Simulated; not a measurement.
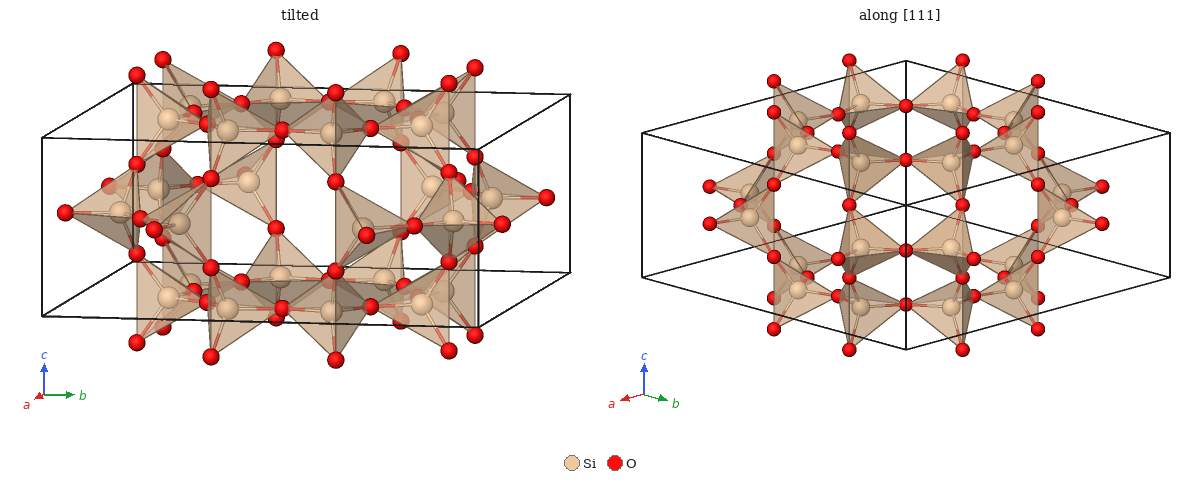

Crystal structure, polyhedral style, seen slightly off an axis and along [111]. The wireframe shows the conventional unit cell. A few atoms beyond the faces are included. Cell: a = 13.034 Å, b = 13.034 Å, c = 5.248 Å, α = 90.00°, β = 90.00°, γ = 90.00°.

- It has the composition SiO$_{2}$.
- Space group I4/mmm (No. 139), lattice body-centred tetragonal.
- Cell content: 16 Si, 32 O, that is 16 formula units.
- The polyhedra are SiO4 tetrahedra; they share corners.
- Each Si atom is coordinated by four O in a tetrahedral arrangement at about 1.6 Å. About every O there are two Si in a bent arrangement at about 1.6 Å.
- The bonds build a three-dimensional framework.

The starting point was a structure listed in the Materials Project. The atoms were relaxed in a fixed cell with the program, DFT r2SCAN, scalar-relativistic, plane waves, PAW.

The r2SCAN relaxation behind this (24 atoms in its input) took 48 s of wall time on 4 threads of AMD EPYC 9R45 (Zen 5), with a peak memory of 3.4 GiB. The host was shared, and the program was a development build.
